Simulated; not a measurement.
# CaO (Fm-3m): Br_O, q = 0

Aim: the structure, spin and electronic states of Br_O in CaO (Fm-3m) with charge 0. The model is a cell of 54 host atoms with 1 O taken out and 1 Br put in.

Method: plane-wave PAW DFT, r2SCAN; relaxation and single points of a defect supercell.

### Step 1. Starting point

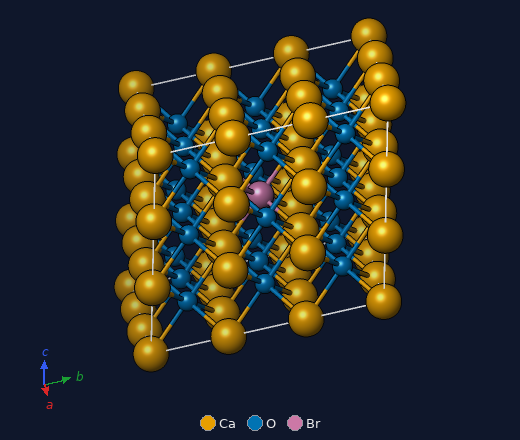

The cell as given, slightly off an axis (calcium orange, oxygen blue, bromine pink). Bonds to atoms that aren't drawn are left out. Some periodic images of atoms are drawn too.

The cell holds 54 atoms: 27 Ca, 26 O and 1 Br. Its edges and angles: a = 10.173 Å, b = 10.173 Å, c = 10.173 Å, α = 60.0°, β = 60.0°, γ = 60.0°. It derives from CaO (space group Fm-3m). Nearest the centre at fractional (0.500, 0.500, 0.500): Br28 at 0.00 Å, Ca51 at 2.40 Å, Ca47 at 2.40 Å, Ca35 at 2.40 Å, Ca45 at 2.40 Å, Ca29 at 2.40 Å, Ca33 at 2.40 Å, O22 at 3.39 Å.

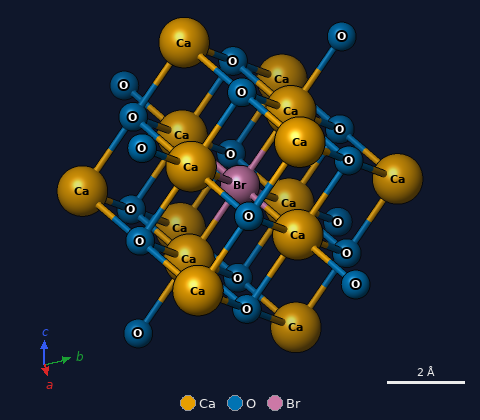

The atoms within 5 Å of the centre.

Known beforehand: the electronic dielectric constant, 3.85, and the static one, 16.67, computed on the host (DFPT, PBEsol, on the r2SCAN cell), and a cell off the functional's own equilibrium shifts the ionic part.

The cell's shortest repeat is 10.2 Å.

The total moment is held at 1 μB.

### Step 2. Geometry, r2SCAN

Random displacements of about 0.05 Å break the site symmetry at the start, so that the relaxation can reach a distorted minimum if there is one. Forces are taken at one point at (¼, ¼, ¼). The electron count is odd, so at least one spin is unpaired; this run locks the moment at 1 μB.

File q0_M1.relax/input.yaml:

```yaml
crystal:
  lattice:
    - [0.0, 7.19307716, 7.19307716]
    - [7.19307716, 0.0, 7.19307716]
    - [7.19307716, 7.19307716, 0.0]
  atoms:
    - { symbol: Ca, position: [0.0, 0.0, 0.0] }
    - { symbol: O, position: [0.16666667, 0.16666667, 0.16666667] }
    - { symbol: Ca, position: [0.0, 0.0, 0.33333333] }
    - { symbol: O, position: [0.16666667, 0.16666667, 0.5] }
    - { symbol: Ca, position: [0.0, 0.0, 0.66666667] }
    - { symbol: O, position: [0.16666667, 0.16666667, 0.83333333] }
    - { symbol: Ca, position: [0.0, 0.33333333, 0.0] }
    - { symbol: O, position: [0.16666667, 0.5, 0.16666667] }
    - { symbol: Ca, position: [0.0, 0.33333333, 0.33333333] }
    - { symbol: O, position: [0.16666667, 0.5, 0.5] }
    - { symbol: Ca, position: [0.0, 0.33333333, 0.66666667] }
    - { symbol: O, position: [0.16666667, 0.5, 0.83333333] }
    - { symbol: Ca, position: [0.0, 0.66666667, 0.0] }
    - { symbol: O, position: [0.16666667, 0.83333333, 0.16666667] }
    - { symbol: Ca, position: [0.0, 0.66666667, 0.33333333] }
    - { symbol: O, position: [0.16666667, 0.83333333, 0.5] }
    - { symbol: Ca, position: [0.0, 0.66666667, 0.66666667] }
    - { symbol: O, position: [0.16666667, 0.83333333, 0.83333333] }
    - { symbol: Ca, position: [0.33333333, 0.0, 0.0] }
    - { symbol: O, position: [0.5, 0.16666667, 0.16666667] }
    - { symbol: Ca, position: [0.33333333, 0.0, 0.33333333] }
    - { symbol: O, position: [0.5, 0.16666667, 0.5] }
    - { symbol: Ca, position: [0.33333333, 0.0, 0.66666667] }
    - { symbol: O, position: [0.5, 0.16666667, 0.83333333] }
    - { symbol: Ca, position: [0.33333333, 0.33333333, 0.0] }
    - { symbol: O, position: [0.5, 0.5, 0.16666667] }
    - { symbol: Ca, position: [0.33333333, 0.33333333, 0.33333333] }
    - { symbol: Br, position: [0.5, 0.5, 0.5] }
    - { symbol: Ca, position: [0.33333333, 0.33333333, 0.66666667] }
    - { symbol: O, position: [0.5, 0.5, 0.83333333] }
    - { symbol: Ca, position: [0.33333333, 0.66666667, 0.0] }
    - { symbol: O, position: [0.5, 0.83333333, 0.16666667] }
    - { symbol: Ca, position: [0.33333333, 0.66666667, 0.33333333] }
    - { symbol: O, position: [0.5, 0.83333333, 0.5] }
    - { symbol: Ca, position: [0.33333333, 0.66666667, 0.66666667] }
    - { symbol: O, position: [0.5, 0.83333333, 0.83333333] }
    - { symbol: Ca, position: [0.66666667, 0.0, 0.0] }
    - { symbol: O, position: [0.83333333, 0.16666667, 0.16666667] }
    - { symbol: Ca, position: [0.66666667, 0.0, 0.33333333] }
    - { symbol: O, position: [0.83333333, 0.16666667, 0.5] }
    - { symbol: Ca, position: [0.66666667, 0.0, 0.66666667] }
    - { symbol: O, position: [0.83333333, 0.16666667, 0.83333333] }
    - { symbol: Ca, position: [0.66666667, 0.33333333, 0.0] }
    - { symbol: O, position: [0.83333333, 0.5, 0.16666667] }
    - { symbol: Ca, position: [0.66666667, 0.33333333, 0.33333333] }
    - { symbol: O, position: [0.83333333, 0.5, 0.5] }
    - { symbol: Ca, position: [0.66666667, 0.33333333, 0.66666667] }
    - { symbol: O, position: [0.83333333, 0.5, 0.83333333] }
    - { symbol: Ca, position: [0.66666667, 0.66666667, 0.0] }
    - { symbol: O, position: [0.83333333, 0.83333333, 0.16666667] }
    - { symbol: Ca, position: [0.66666667, 0.66666667, 0.33333333] }
    - { symbol: O, position: [0.83333333, 0.83333333, 0.5] }
    - { symbol: Ca, position: [0.66666667, 0.66666667, 0.66666667] }
    - { symbol: O, position: [0.83333333, 0.83333333, 0.83333333] }
  host:
    repeats: [3, 3, 3]
    atoms:
      - { symbol: Ca, position: [0.0, 0.0, 0.0] }
      - { symbol: O, position: [0.5, 0.5, 0.5] }
basis:
  ecutwfc: 500
  xc_grid: 2
hamiltonian:
  xc: r2scan
  pseudopotentials: { kind: paw, paw: { folder: soft_1 } }
kpoints:
  mp_grid: { grid: [1, 1, 1], shift: [0.25, 0.25, 0.25] }
magnetization:
  spin_polarized: true
  initial_magnetization: 1
  spin_locking: { lock_magnetization: hard }
scf:
  occupations: { method: fixed }
  max_iter: 80
output:
  forces: true
  charged_corrections:
    epsilon: 3.85
    static_epsilon: 16.67
    defect_position: [0.5, 0.5, 0.5]
relax:
  f_tol: 0.02
  max_steps: 80
  random_displacement: { amplitude: 0.05, seed: 914 }
checkpoint:
  write: "../q0_M1.relax.run"
  compress: false
  write_wavefunctions: true
  write_every: 100000
```

On the command line:

```console
dft run input.yaml --threads 4 --pin off --max-ram 7536MiB --backend cpu --events-out ev --progress --plain --runs-dir out
```

Numbers of over 12 decimals in the logs are rounded to 6 here.

The log of the run:

```text
[... repeated set-up lines and file paths are left out, and long positions are rounded to six places ...]
Warning: This run holds its total moment fixed (magnetization.spin_locking.lock_magnetization: hard) and mixes its density by anderson or broyden (scf.mixing.algorithm, typed or taken by auto). [...]
Engine: dft, aarch64-unknown-linux-gnu
Pseudopotentials: kind: paw
Pseudopotential: Ca, paw, valence charge 10, recommended cutoff 500 eV (meta_gga), soft_1/Ca.paw
Pseudopotential: O, paw, valence charge 6, recommended cutoff 500 eV (meta_gga), soft_1/O.paw
Pseudopotential: Br, paw, valence charge 7, recommended cutoff 500 eV (meta_gga), soft_1/Br.paw
Functional definition: r2SCAN
  parameter k0 = 0.174
  parameter k1 = 0.065
  parameter a1 = 4.9479
  exchange = r2scan_x(k0 = k0, k1 = k1, a1 = a1)
  correlation = r2scan_c
Crystal: 54 atoms, lattice volume = 744.345 Å³
Basis set: ecut = 500 eV, 18883 PW (Γ), exchange–correlation on 150×150×150 points (8 copies of the dense FFT grid, shifted against one another)
Bands: 271, of which v1, the nominal top of the filled ones, is band 217 counted from 1 (216 counted from 0)
Symmetry: 1 space group operations
k-points: 1
Non-local potential: Ca, projectors of the file, l = 0: 3, l = 1: 2, l = 2: 2
Non-local potential: O, projectors of the file, l = 0: 2, l = 1: 2, l = 2: 1
Non-local potential: Br, projectors of the file, l = 0: 2, l = 1: 2, l = 2: 2
PAW form: soft (Blöchl's): semilocal exchange-correlation on the pseudo side does not see the compensation charge
PAW frozen core: Ca, regenerated for the run's functional (the file was generated under x = pbe(κ = 0.804, μ = 0.219515), c = pbe(β = 0.066725))
PAW frozen core: O, regenerated for the run's functional (the file was generated under x = pbe(κ = 0.804, μ = 0.219515), c = pbe(β = 0.066725))
PAW frozen core: Br, regenerated for the run's functional (the file was generated under x = pbe(κ = 0.804, μ = 0.219515), c = pbe(β = 0.066725))
PAW one-centre angular grid: Ca, 302 points (default); XC on 160 Gauss nodes
PAW one-centre angular grid: O, 302 points (default); XC on 160 Gauss nodes
PAW one-centre angular grid: Br, 302 points (default); XC on 160 Gauss nodes
Initial density: superposition of atomic densities (chi_scale 0.1, normalization cell, long waves kept (reshape's long-wave potential 0.06 eV rms))
Starting moments: Σ|m| = 1 μB on 54 of 54 sites
Initial wavefunctions: pseudopotential atomic-orbital guess
Functional: x = r2scan, c = r2scan; τ floored in thin density (d = 2e-4 eV/Å³)
SCF iter   1: F=—  HF=-66861.707677 eV  |F-HF|=—  |Δ(HF+E_count)|=         —  Δρ=4.42e-2 (↑4.42e-2 ↓4.36e-2)  dr2=5.02e1  dr2_τ=3.21e-1  dr2_m=2.11e-2  M=1.000 μB ∫|m|=1.020 μB  β_m=1.20  ethr=3.10e-3  ⟨swp⟩=7.0  Hψ=2884  notcnv=2  defer=106
preconditioner: auto → Resta (q_TF=auto, 2.493 Å⁻¹)  ε∞=3.1  [insulator: Δε(μ)=0.040 eV  Ē_g=18.281 eV  n_scr=180 (ndim 8)  ℏωp=26.5 eV  f_vac=0.000  ε∞_Penn≈3.1]
spin=Collinear: Resta preconditioning applied to the charge; magnetization (m = ρ↑ − ρ↓) channel mixes plain (no charge-response kernel on spin).
SCF iter   2: F=—  HF=-66856.262023 eV  |F-HF|=—  |Δ(HF+E_count)|=    5.45e0  Δρ=1.91e-2 (↑1.90e-2 ↓1.91e-2)  dr2=1.13e1  dr2_τ=2.11e-1  dr2_m=8.84e-4  M=1.000 μB ∫|m|=1.073 μB  β_m=1.20  ethr=3.10e-3  ⟨swp⟩=4.0  Hψ=1423  notcnv=0  defer=103  κ⁻¹=1.0e0(r=1)
SCF iter   3: F=—  HF=-66855.793993 eV  |F-HF|=—  |Δ(HF+E_count)|=   4.68e-1  Δρ=1.18e-2 (↑1.18e-2 ↓1.18e-2)  dr2=4.68e0  dr2_τ=4.94e-2  dr2_m=3.13e-4  M=1.000 μB ∫|m|=1.066 μB  β_m=1.20  ethr=2.61e-3  ⟨swp⟩=2.0  Hψ=759  notcnv=0  defer=99  κ⁻¹=3.9e-2(r=2)
SCF iter   4: F=—  HF=-66856.872197 eV  |F-HF|=—  |Δ(HF+E_count)|=    1.08e0  Δρ=4.61e-3 (↑4.61e-3 ↓4.60e-3)  dr2=5.26e-1  dr2_τ=8.66e-3  dr2_m=5.70e-4  M=1.000 μB ∫|m|=1.091 μB  β_m=1.20  ethr=1.08e-3  ⟨swp⟩=3.5  Hψ=908  notcnv=0  defer=103  κ⁻¹=7.2e-3(r=3)
SCF iter   5: F=—  HF=-66857.028284 eV  |F-HF|=—  |Δ(HF+E_count)|=   1.56e-1  Δρ=2.85e-3 (↑2.84e-3 ↓2.85e-3)  dr2=1.44e-1  dr2_τ=3.48e-3  dr2_m=6.58e-5  M=1.000 μB ∫|m|=1.082 μB  β_m=1.20  ethr=1.21e-4  ⟨swp⟩=2.5  Hψ=817  notcnv=0  defer=105  κ⁻¹=9.2e-4(r=4)
SCF iter   6: F=—  HF=-66857.065645 eV  |F-HF|=—  |Δ(HF+E_count)|=   3.74e-2  Δρ=5.35e-4 (↑5.35e-4 ↓5.09e-4)  dr2=5.72e-3  dr2_τ=1.51e-4  dr2_m=1.94e-4  M=1.000 μB ∫|m|=1.073 μB  β_m=1.20  ethr=3.32e-5  ⟨swp⟩=3.5  Hψ=837  notcnv=0  defer=105  κ⁻¹=9.2e-5(r=5)
SCF iter   7: F=—  HF=-66857.069191 eV  |F-HF|=—  |Δ(HF+E_count)|=   3.55e-3  Δρ=3.15e-4 (↑3.11e-4 ↓3.15e-4)  dr2=1.91e-3  dr2_τ=6.40e-5  dr2_m=2.44e-5  M=1.000 μB ∫|m|=1.076 μB  β_m=1.20  ethr=1.32e-6  ⟨swp⟩=2.5  Hψ=710  notcnv=0  defer=105  κ⁻¹=3.4e-5(r=6)
SCF iter   8: F=—  HF=-66857.070524 eV  |F-HF|=—  |Δ(HF+E_count)|=   1.33e-3  Δρ=1.83e-4 (↑1.83e-4 ↓1.72e-4)  dr2=6.58e-4  dr2_τ=1.84e-5  dr2_m=7.54e-6  M=1.000 μB ∫|m|=1.078 μB  β_m=1.20  ethr=4.41e-7  ⟨swp⟩=2.5  Hψ=880  notcnv=0  defer=105  κ⁻¹=8.2e-6(r=7)
SCF iter   9: F=—  HF=-66857.070870 eV  |F-HF|=—  |Δ(HF+E_count)|=   3.45e-4  Δρ=1.11e-4 (↑1.11e-4 ↓1.07e-4)  dr2=3.21e-4  dr2_τ=5.65e-6  dr2_m=7.51e-7  M=1.000 μB ∫|m|=1.076 μB  β_m=1.20  ethr=1.52e-7  ⟨swp⟩=2.5  Hψ=814  notcnv=0  defer=105  κ⁻¹=1.4e-6(r=8)
SCF iter  10: F=—  HF=-66857.070957 eV  |F-HF|=—  |Δ(HF+E_count)|=   8.67e-5  Δρ=3.99e-5 (↑3.44e-5 ↓3.99e-5)  dr2=2.21e-5  dr2_τ=8.62e-7  dr2_m=1.19e-6  M=1.000 μB ∫|m|=1.076 μB  β_m=1.20  ethr=7.42e-8  ⟨swp⟩=2.5  Hψ=885  notcnv=0  defer=105  κ⁻¹=1.7e-6(r=8)
SCF iter  11: F=—  HF=-66857.070979 eV  |F-HF|=—  |Δ(HF+E_count)|=   2.29e-5  Δρ=2.18e-5 (↑2.18e-5 ↓1.77e-5)  dr2=8.28e-6  dr2_τ=1.98e-7  dr2_m=5.70e-7  M=1.000 μB ∫|m|=1.076 μB  β_m=1.20  ethr=2.31e-9  ⟨swp⟩=4.5  Hψ=1502  notcnv=0  κ⁻¹=1.2e-6(r=8)
SCF iter  12: F=—  HF=-66857.070984 eV  |F-HF|=—  |Δ(HF+E_count)|=   4.77e-6  Δρ=1.26e-5 (↑1.26e-5 ↓9.17e-6)  dr2=3.07e-6  dr2_τ=4.40e-8  dr2_m=1.34e-7  M=1.000 μB ∫|m|=1.076 μB  β_m=1.20  ethr=1.91e-9  ⟨swp⟩=4.5  Hψ=1502  notcnv=0  κ⁻¹=2.9e-6(r=8)
SCF iter  13: F=-66857.070985 eV  HF=-66857.070985 eV  |F-HF|=7.04e-8  |Δ(HF+E_count)|=   7.62e-7  Δρ=6.72e-6 (↑6.72e-6 ↓5.32e-6)  dr2=1.10e-6  dr2_τ=1.34e-8  dr2_m=2.76e-8  M=1.000 μB ∫|m|=1.076 μB  ethr=7.08e-10  ⟨swp⟩=4.5  Hψ=1353  notcnv=0
SCF 1 converged in 13 iterations: F = -66857.070985 eV  dr2 = 1.10e-6
  greatest PAW one-centre occupation: 0.995 electrons in one spin orbital (limit 2), on the Ca atom at site 28 (counted from 0), in its partial waves of l = 0
[...]
relax step  16: F+E_penalty+E_count = -66860.50827592 eV  Δ(F+E_penalty+E_count) = -1.024e-3 eV  max|allowed force component| = 2.082e-2 eV/Å  Δτ_max = 0.0040 Å  (9 SCF iters, accepted)
relax step  17: F+E_penalty+E_count = -66860.50808502 eV  Δ(F+E_penalty+E_count) = +1.909e-4 eV  max|allowed force component| = 3.762e-2 eV/Å  Δτ_max = 0.0065 Å  (10 SCF iters, rejected (line search))
relax step  18: F+E_penalty+E_count = -66860.50870218 eV  Δ(F+E_penalty+E_count) = -4.263e-4 eV  max|allowed force component| = 8.261e-3 eV/Å  Δτ_max = 0.0032 Å  (10 SCF iters, accepted)
SCF iter   1: F=—  HF=-66860.507086 eV  |F-HF|=—  |Δ(HF+E_count)|=         —  Δρ=6.09e-5 (↑6.09e-5 ↓5.73e-5)  dr2=1.04e-4  dr2_τ=2.11e-4  dr2_m=6.93e-7  M=1.000 μB ∫|m|=1.119 μB  β_m=1.20  ethr=3.40e-7  ⟨swp⟩=4.5  Hψ=964  notcnv=0  defer=105
SCF iter   2: F=—  HF=-66860.507272 eV  |F-HF|=—  |Δ(HF+E_count)|=   1.86e-4  Δρ=3.72e-5 (↑3.72e-5 ↓3.43e-5)  dr2=4.10e-5  dr2_τ=6.38e-7  dr2_m=1.48e-7  M=1.000 μB ∫|m|=1.119 μB  β_m=1.20  ethr=2.39e-8  ⟨swp⟩=2.0  Hψ=1013  notcnv=0  defer=104  κ⁻¹=1.0e0(r=1)
SCF iter   3: F=—  HF=-66860.508729 eV  |F-HF|=—  |Δ(HF+E_count)|=   1.46e-3  Δρ=2.22e-5 (↑2.22e-5 ↓2.13e-5)  dr2=1.49e-5  dr2_τ=1.81e-7  dr2_m=7.34e-9  M=1.000 μB ∫|m|=1.120 μB  β_m=1.20  ethr=9.48e-9  ⟨swp⟩=2.5  Hψ=719  notcnv=0  defer=94  κ⁻¹=3.6e-2(r=2)
SCF iter   4: F=—  HF=-66860.508727 eV  |F-HF|=—  |Δ(HF+E_count)|=   1.41e-6  Δρ=1.05e-5 (↑8.58e-6 ↓1.05e-5)  dr2=2.54e-6  dr2_τ=3.76e-8  dr2_m=1.42e-8  M=1.000 μB ∫|m|=1.120 μB  β_m=1.20  ethr=3.45e-9  ⟨swp⟩=2.0  Hψ=816  notcnv=0  defer=94  κ⁻¹=3.1e-3(r=3)
SCF iter   5: F=—  HF=-66860.508728 eV  |F-HF|=—  |Δ(HF+E_count)|=   3.96e-7  Δρ=3.55e-6 (↑3.55e-6 ↓3.40e-6)  dr2=2.90e-7  dr2_τ=5.94e-9  dr2_m=2.40e-9  M=1.000 μB ∫|m|=1.119 μB  β_m=1.20  ethr=5.87e-10  ⟨swp⟩=2.0  Hψ=607  notcnv=0  defer=94  κ⁻¹=4.1e-4(r=4)
SCF iter   6: F=—  HF=-66860.508728 eV  |F-HF|=—  |Δ(HF+E_count)|=   1.89e-8  Δρ=1.46e-6 (↑1.32e-6 ↓1.46e-6)  dr2=5.06e-8  dr2_τ=8.48e-10  dr2_m=6.18e-10  M=1.000 μB ∫|m|=1.119 μB  β_m=1.20  ethr=2.31e-11  ⟨swp⟩=4.0  Hψ=1420  notcnv=0  κ⁻¹=7.4e-5(r=5)
SCF iter   7: F=-66860.508728 eV  HF=-66860.508728 eV  |F-HF|=2.12e-9  |Δ(HF+E_count)|=   9.36e-9  Δρ=7.95e-7 (↑7.12e-7 ↓7.95e-7)  dr2=1.26e-8  dr2_τ=2.27e-10  dr2_m=3.45e-10  M=1.000 μB ∫|m|=1.119 μB  ethr=1.17e-11  ⟨swp⟩=3.0  Hψ=995  notcnv=0
SCF 19 converged in 7 iterations: F = -66860.508728 eV  dr2 = 1.26e-8
relax step  19: F+E_penalty+E_count = -66860.50872773 eV  Δ(F+E_penalty+E_count) = -2.555e-5 eV  max|allowed force component| = 7.034e-3 eV/Å  Δτ_max = 0.0013 Å  (7 SCF iters, accepted)
NSCF: frozen V_eff on 1 k-points
the band table was solved once a step of the walk had ended and its energy, with any forces and stress, was formed, with the checks that follow a solve (2490 applications of the Hamiltonian). They found nothing against the state; [...]
iter 1 solved again at ethr=2.90e-12 eV; its pass at ethr=3.10e-3 eV (dr2=1.26e-8 eV) is discarded
SCF iter   1: F=—  HF=-66860.508728 eV  |F-HF|=—  |Δ(HF+E_count)|=         —  Δρ=7.98e-7 (↑7.12e-7 ↓7.98e-7)  dr2=1.26e-8  dr2_τ=2.27e-10  dr2_m=3.50e-10  M=1.000 μB ∫|m|=1.119 μB  β_m=1.20  ethr=2.90e-12  ⟨swp⟩=3.0  Hψ=1932  notcnv=0
SCF iter   2: F=-66860.508728 eV  HF=-66860.508728 eV  |F-HF|=1.86e-9  |Δ(HF+E_count)|=   2.53e-9  Δρ=5.44e-7 (↑5.24e-7 ↓5.44e-7)  dr2=7.63e-9  dr2_τ=1.19e-10  dr2_m=5.82e-11  M=1.000 μB ∫|m|=1.119 μB  ethr=2.90e-12  ⟨swp⟩=2.0  Hψ=983  notcnv=0
SCF 20 converged in 2 iterations: F = -66860.508728 eV  dr2 = 7.63e-9
NSCF: frozen V_eff on 1 k-points
the band table was solved once a step of the walk had ended and its energy, with any forces and stress, was formed, with the checks that follow a solve (1739 applications of the Hamiltonian). They found nothing against the state; [...]
SCF converged after 2 iterations
Stability not checked: this state was not tested for a lower state beside it, because the mixer in use, unlike msr1, does not test its closes by its own steps (another_mixer; see scf.mixing.algorithm and scf.lower_state_search)
Magnetization: 1.0000 μB (217.0000 up, 216.0000 down)
Absolute magnetization: 1.1213 μB (∫|ρ↑−ρ↓|, with the PAW one-centre terms)
Spin contamination: 0.0003 ħ² per cell (⟨S²⟩ above its minimum at these occupations)
Per-site moments (μB) at R_I (Å): [(0.010080, 0.967509), (-0.0010013, 0.988054), (0.014203, 0.982912), [... 51 left out ...]
Free energy (F): -66860.508728 eV
Harris-Foulkes:  -66860.508728 eV  (|F-HF|=1.86e-9)
Internal energy: -66860.508728 eV  (E = F + TS)
E sigma→0 (E₀):  -66860.508728 eV
Fermi energy:    12.172797 (↑ 12.172797, ↓ 7.578974) eV
--- Per-component energies (eV) ---
  E_band       = -2932.829559
  E_kinetic    = 11513.328669
  E_local      = -23822.508422  (includes V_loc(G=0)·N_el)
  E_nonlocal   = 3818.283828
  E_hartree    = 7932.018601
  E_xc         = -5525.303795
  E_vxc        = -7722.653075  (∫ρ·V_xc dr)
  E_paw        = -30140.587510  (= ΣΔE_a)
  E_vpaw       = -3054.266855  (= ΣTr[D̂ρ^β])
  E_aug_tail   = 0.006948  (compensation charges beyond the density's cutoff)
  E_vtau       = 470.942158  (kinetic-family band-sum trace: ∫τ·v_τ [+ j·A + Jᵃ·Aᵃ] dr)
  E_ewald      = -30628.800414
  E_core_change = -6.946632  (= ΣΔE_core)
  E_smearing   = -0.000000  (= −TS)
  E_closure    = -0.000000  (closes the sum)
  Σ components = -66860.508728   (vs F -66860.508728, Δ=0.00e0)
--- Forces (eV/Å), atoms counted from 1 ---
  atom   1  Ca    -0.00163931     0.00053096     0.00067167
  atom   2  O      0.00028330     0.00177953    -0.00045434
  [... 9 atoms left out ...]
  atom  12  O     -0.00126838     0.00049571     0.00001148
  [... 15 atoms left out ...]
  atom  28  Br    -0.00030591     0.00095589    -0.00023109
  atom  29  Ca     0.00295857     0.00057861     0.00174740
  atom  30  O     -0.00139504     0.00365925     0.00038879
  [... 1 atom left out ...]
  atom  32  O      0.00049121     0.00225669    -0.00063117
  atom  33  Ca    -0.00451520     0.00107512     0.00335542
  [... 1 atom left out ...]
  atom  35  Ca     0.00386253     0.00450117    -0.00278154
  [... 9 atoms left out ...]
  atom  45  Ca    -0.00238454     0.00068439    -0.00131737
  [... 1 atom left out ...]
  atom  47  Ca    -0.00042305    -0.00112799    -0.00001012
  [... 3 atoms left out ...]
  atom  51  Ca     0.00191611    -0.00288135    -0.00170691
  [... 3 atoms left out ...]
  max |Σ_I F_I| component: 2.40e-2 eV/Å
--- Band table (eV) ---
  k-point 0 ↑: bands = ["-31.3892", "-31.3685", "-31.3648", "-31.3631", [... 263 left out ...] "15.9721", "15.9772", "16.0235", "16.0580"]
  k-point 0 ↓: bands = ["-31.3645", "-31.3434", "-31.3396", "-31.3379", [... 263 left out ...] "16.0094", "16.0166", "16.0788", "16.0846"]
--- Relaxed structure (19 steps of the walk, 15 accepted, 0 SCFs on fresh bases) ---
  F+E_penalty+E_count = -66860.50872773 eV   max|allowed force component| = 7.034e-3 eV/Å
  atoms:
    - { symbol: Ca, position: [0.000151, -0.000163, 0.000109] }
    - { symbol: O, position: [0.166489, 0.166153, 0.166437] }
    [... 9 atoms left out ...]
    - { symbol: O, position: [0.165908, 0.499848, 0.834350] }
    [... 15 atoms left out ...]
    - { symbol: Br, position: [0.500155, 0.499839, 0.500095] }
    - { symbol: Ca, position: [0.317162, 0.315525, 0.684063] }
    - { symbol: O, position: [0.500008, 0.500604, 0.833691] }
    [... 1 atom left out ...]
    - { symbol: O, position: [0.500166, 0.834089, 0.165831] }
    - { symbol: Ca, position: [0.315878, 0.683806, 0.317083] }
    [... 1 atom left out ...]
    - { symbol: Ca, position: [0.316241, 0.684092, 0.683076] }
    [... 9 atoms left out ...]
    - { symbol: Ca, position: [0.684098, 0.316843, 0.315851] }
    [... 1 atom left out ...]
    - { symbol: Ca, position: [0.683176, 0.315875, 0.684381] }
    [... 3 atoms left out ...]
    - { symbol: Ca, position: [0.684457, 0.682841, 0.316136] }
    [... 3 atoms left out ...]
```

The job ended after 12 min (4 threads of Arm Neoverse V1, shared host; peak memory 3.2 GiB).

(Part 1 of 2 ends here.)

[Logs are printed without paths, hosts, clocks, repeated set-up lines and the standing remarks that a program may print on its own settings, such as how far it seeks lower states.]

[Hosts, paths, dates, database ids (printed as entryN), source tags and the programs' standing remarks are cut or masked in the printed files.]

[A defect's name tells the site on which it was built; relaxed atoms can leave that site.]

[For some hosts the program warned that the k-mesh of the response run may be too coarse for force constants and the static dielectric constant; such warnings are not shown here.]
